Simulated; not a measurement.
# Resistivity of W from phonon scattering

Tungsten (W), cubic, space group Im3̄m (No. 229), with a = 3.185 Å. Computed with PBE: phonons by linear response on 6 × 6 × 6 wavevectors and couplings interpolated to a 24 × 24 × 24 mesh, at the computed lattice constants.

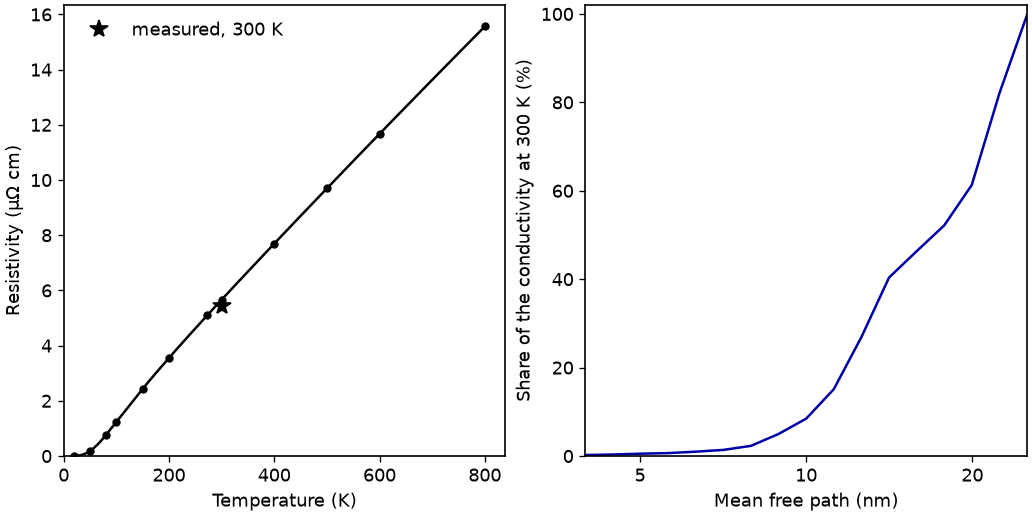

At 300 K scattering by phonons gives 5.66 μΩ cm. The measured resistivity of W is 5.44 μΩ cm, so the calculation is 4 % too high. Above room temperature the resistivity rises as T to the power 1.03, in proportion to T, as the number of phonons does. Between 20 and 50 K the resistivity rises as T to the power 4.8: fewer phonons are excited, and those that are scatter electrons through small angles. At 300 K electrons with mean free paths under 17 nm carry half of the current; wires thinner than that conduct clearly worse than the bulk. Between the two finest meshes of electron states the value at 300 K still changes by 8 %. Impurities, defects and surfaces, which add to the resistivity of a real sample, are left out.

Spin–orbit coupling is left out; with W in the crystal it can change these values noticeably.

Measured cost: 12 min on 4 threads of Arm Neoverse V2, shared host (DFPT phonons and electron-phonon coupling, PBE, W, 1 atom, k-mesh 18×18×18, cutoff 420 eV, q-mesh 6×6×6, dense mesh 24×24×24).
